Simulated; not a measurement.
## FePt3 (Isoferroplatinum): exchange against doping, a fit and a prediction

One exchange coupling of FePt3 (Isoferroplatinum) was computed for several values of added charge. Fit a simple law to all rows but one, and predict the row left out.

Program: an electronic-structure code. Level of theory: PBEsol; plane-wave spin-polarised DFT, collinear, default PAW files, exchange couplings from one run's states. Results are calculated unless marked as measured.

In doubt: couplings from runs with rigid moments are approximate, which bears on exchange couplings and what follows from them.

## Step 1: Starting point

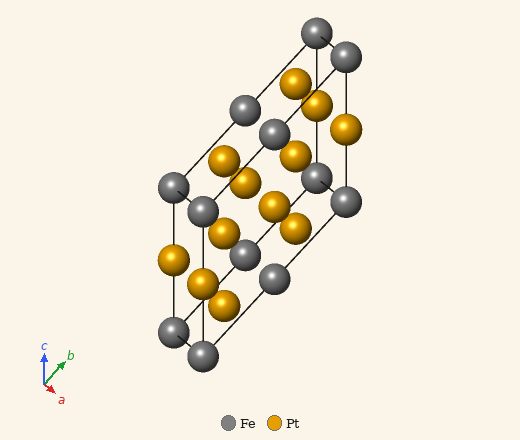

Start, viewed slightly off an axis; iron grey, platinum orange. Some periodic images of atoms are drawn too.

As a file:

```cif
data_structure
_symmetry_space_group_name_H-M 'Pm-3m'
_symmetry_Int_Tables_number 221
_cell_length_a 3.8640
_cell_length_b 3.8640
_cell_length_c 3.8640
_cell_angle_alpha 90.000
_cell_angle_beta 90.000
_cell_angle_gamma 90.000
_cell_volume 57.69
loop_
_atom_site_label
_atom_site_type_symbol
_atom_site_symmetry_multiplicity
_atom_site_Wyckoff_symbol
_atom_site_fract_x
_atom_site_fract_y
_atom_site_fract_z
_atom_site_occupancy
Fe1 Fe 1 a 0.00000 0.00000 0.00000 1
Pt1 Pt 3 c 0.00000 0.50000 0.50000 1
```

## Step 2: The reference run

Contents of input.yaml:

```yaml
crystal:
  lattice:
    - [3.864, 0.0, 0.0]
    - [0.0, 7.728, 0.0]
    - [0.0, 3.864, 3.864]
  atoms:
    - { symbol: Fe, position: [0.0, 0.0, 0.0], spin: 3.2 }
    - { symbol: Fe, position: [0.0, 0.5, 0.0], spin: -3.2 }
    - { symbol: Pt, position: [0.0, 0.0, 0.5] }
    - { symbol: Pt, position: [0.0, 0.5, 0.5] }
    - { symbol: Pt, position: [0.5, 0.75, 0.5] }
    - { symbol: Pt, position: [0.5, 0.25, 0.5] }
    - { symbol: Pt, position: [0.5, 0.25, 0.0] }
    - { symbol: Pt, position: [0.5, 0.75, 0.0] }
magnetization:
  spin_polarized: true
kpoints:
  mp_grid: { grid: [10, 5, 10] }
  band_path:
    path:
      - [0.0, 0.0, 0.0]
      - [0.0, -0.5, 0.0]
      - [0.0, -1.0, -0.5]
      - [0.0, 0.0, 0.0]
      - [-0.5, 0.0, 0.0]
      - [-0.5, -0.5, 0.0]
      - [-0.5, -1.0, -0.5]
    npoints: 11
hamiltonian:
  xc: pbesol
scf:
  occupations: { method: fermi_dirac, width: 0.15 }
  lower_state_search: "off"
output:
  write_bands: true
  eigenstates:
    nscf_kmesh: { grid: [10, 5, 10] }
    top_band: c140
    exchange_couplings: { magnetic: [{ species: Fe }], moments: rigid }
checkpoint:
  read: ground.run
```

The run is started by

```
> dft run input.yaml --threads 2 --pin off --max-ram 5120MiB --backend cpu --events-out ev --progress --plain --runs-dir out
```

Numbers of over 12 decimals in the logs are rounded to 6 here.

What it wrote:

```text
[...]
k-point 0 ↑: bands = [... 66 lower, 22.1744, 22.6594, 22.6746, 22.6746, 22.7424, 22.8977, 22.8977, 23.6528, ... 15 higher]
  k-point 1 ↑: bands = [... 66 lower, 21.9674, 22.0535, 22.0881, 22.6750, 22.6871, 22.7754, 22.8984, 23.0479, ... 15 higher]
  k-point 2 ↑: bands = [... 66 lower, 21.4813, 21.5185, 21.7193, 21.7349, 22.5931, 22.6528, 22.6759, 22.8539, ... 15 higher]
  k-point 71 ↓: bands = [... 66 lower, 21.0035, 21.3072, 21.3198, 21.7012, 21.8321, 22.5229, 22.5521, 22.7743, ... 15 higher]
[key lines of the parts left out:]
SCF converged after 2 iterations
Magnetization: 0.0000 μB (70.0000 up, 70.0000 down)
Free energy (F): -83202.466835 eV
Fermi energy:    22.067949 eV
```

It took 5 min on 2 threads of Arm Neoverse V1, shared host; peak memory 2 GiB.

The state is antiferromagnetic, the couplings are taken by the formula for rigid moments, and E = −Σ J_ij e_i·e_j over ordered pairs of unit vectors. The series follows the Fe–Fe pairs at 5.46 Å that are the strongest in this run (other pairs at that distance have -5.35 to -5.35 meV and are not followed). The other runs add or remove electrons against a uniform background charge and converge the same order anew.

## Step 3: The series

| added electrons n (a cell) | J (meV) | mean-field temperature (K) | largest moment (μB) | cheapest rotation on the mesh | gap |
| --- | --- | --- | --- | --- | --- |
| -1 | -9.213 | 526 | 3.30 | negative | none |
| -0.5 | ? | ? | ? | ? | ? |
| -0.2 | -8.253 | 390 | 3.23 | negative | none |
| 0 | -7.931 | 350 | 3.21 | negative | none |
| +0.2 | -7.584 | 310 | 3.19 | negative | none |
| +0.5 | -7.028 | 269 | 3.16 | negative | none |
| +1 | -6.035 | 273 | 3.10 | not negative | none |

The cheapest rotation is the lowest energy of a small turn of the moments; a negative one marks a state that is not the lowest by its couplings. Wanted: J at added electrons n = -0.5.

## Step 4: The fit

J follows the band filling; over a short range a straight line is the first thing to try: |J| = a + b n.

| x = n | y = \|J\| | x − x̄ | y − ȳ | fit |
| --- | --- | --- | --- | --- |
| -1 | 9.213 | -1.08 | 1.54 | 9.395 |
| -0.2 | 8.253 | -0.283 | 0.579 | 8.124 |
| 0 | 7.931 | -0.0833 | 0.257 | 7.806 |
| 0.2 | 7.584 | 0.117 | -0.0900 | 7.489 |
| 0.5 | 7.028 | 0.417 | -0.646 | 7.012 |
| 1 | 6.035 | 0.917 | -1.64 | 6.218 |

With x̄ = 0.08333 and ȳ = 7.674, least squares gives b = Σ(x − x̄)(y − ȳ)/Σ(x − x̄)² = -1.588 and a = ȳ − b x̄ = 7.806. At x = -0.5 the line gives y = 8.601, so J = -8.60 meV.

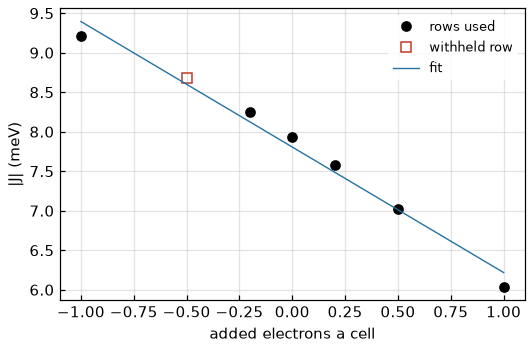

The straight-line fit, with the withheld run beside it.

## Step 5: Summary of results

```yaml
j_predicted_by_the_fit: -8.60 meV
j_of_the_withheld_run: -8.68 meV
mean_field_temperature_of_the_withheld_run: 447 K
largest_moment_of_the_withheld_run: 3.25 μB
its_cheapest_rotation_and_gap: negative, none
```

The fit predicts -8.60 meV, and the withheld run gave -8.68 meV: a miss of under 1 %. The line holds the rows used within 4 % of J. The size of J changes by -1.6 meV for each added electron a cell. In 6 of the 7 runs the program gave no Tyablikov temperature (state not lowest). Where the cheapest rotation is negative the state is not the lowest by its own couplings, or nearly so, and the mean-field temperature can be that of another order; the fit is made on J alone.

**Limits.** Couplings at rigid moments can miss size and sign. Doping is by a uniform background charge. Temperatures are mean-field values for classical spins, which lie above the model's own transition. Against total energies, these couplings put the other orders at -5.4 meV («antiferro q=(0,0,1/2) +−», self-consistent 14), 92 meV («ferro +», self-consistent 68) and 89 meV («antiferro q=(1/2,1/2,1/2) +−», self-consistent 103) a magnetic atom above «antiferro q=(0,1/2,1/2) +−» (free energies at a smearing of 0.15 eV; pairs out to 10.9 Å, the last 1 Å of which moves the sums by up to 1.0e-4 meV; q in fractions of the reciprocal vectors of the smallest cell). The cell is a database entry; whether it is the phase that this substance takes at low temperature was not checked, so the results belong to this structure alone. The program's own search for lower states was off in the run that this rests on.

[Logs and program files are shortened in this print: banners, set-up blocks, solver, clock and traceback lines can be left out without a mark of their own.]

[Logs are printed without paths, hosts, clocks, repeated set-up lines and the standing remarks that a program may print on its own settings, such as how far it seeks lower states.]

[Hosts, paths, dates, database ids (printed as entryN), source tags and the programs' standing remarks are cut or masked in the printed files.]

[Where a cell is said to come from a database of computed structures, the database is the Materials Project.]
